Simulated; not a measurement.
# Atoms in SrLiGaF₆

SrLiGaF₆, trigonal, space group P3̄1c (No. 163), a = 5.158 Å and c = 10.345 Å. The picture shows the structure after relaxing cell and atoms with PBEsol.

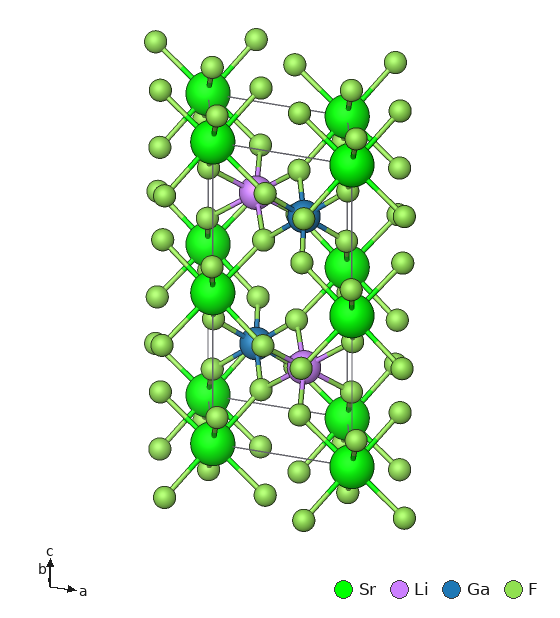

Atoms beyond the cell are drawn where they complete the neighbours of those inside.

Each Sr has six F neighbours, 2.42 Å away, at the corners of an octahedron. Around each Li lie six F, at the corners of a distorted octahedron, 2.02 Å away. Around each Ga lie six F, at the corners of an octahedron, 1.90 Å away. No two SrF₆ octahedra have an atom in common. No two LiF₆ octahedra have an atom in common. Each F is bound to one Ga, one Li and one Sr. The bonds link all atoms into one three-dimensional net.

The conventional cell holds 2 formula units in 238.4 Å³, which makes a density of 3.88 g/cm³. The run says nothing on whether this crystal structure is the stable one.

Run time: 95 s on 1 thread of Intel Xeon 6975P-C (Granite Rapids), shared host (cell relaxation, PBEsol, SrLiGaF6, 18 atoms, k-mesh 6×6×3, cutoff 420 eV).
